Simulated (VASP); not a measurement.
# Electronic density of states of TiO₂

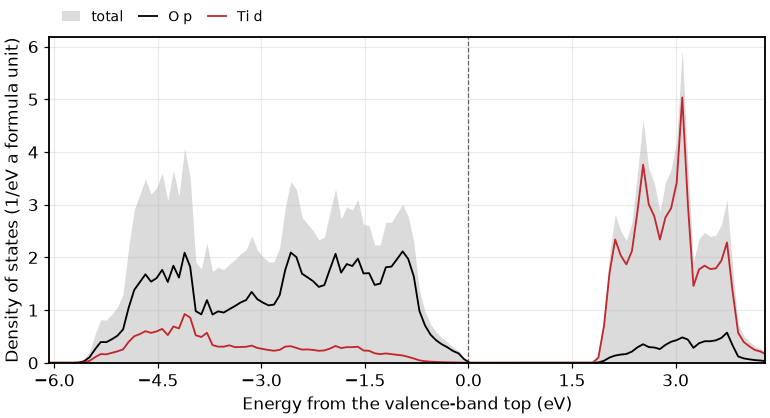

Rutile (TiO₂) (space group P4₂/mnm, No. 136), a = 4.614 Å and c = 2.962 Å. A rev-vdW-DF2 calculation by VASP (6 × 6 × 10 k-points). The cell was relaxed with rev-vdW-DF2. Zero is the top of the valence band.

Between 0 and 1.80 eV the mesh has no states: that is the gap. From about −5.6 eV up to zero the filled states follow one another without a break and hold 12 electrons a formula unit; taken together they are mostly O p (about 60 %), then Ti d (15 %). The run's other 12 electrons a formula unit lie deeper. In the first eV above the gap the states are mostly Ti d (about 80 %). Gaps from rev-vdW-DF2 tend to fall short of measured ones. Shares are parts of the total, and like the curves by orbital they count only what lies inside spheres round the atoms.

Run time: 65 s on 4 MPI ranks of AMD EPYC 9R45 (Zen 5), shared host (VASP, SCF and DOS, rev-vdW-DF2, TiO2, 6 atoms, k-mesh 6×6×10, cutoff 520 eV).
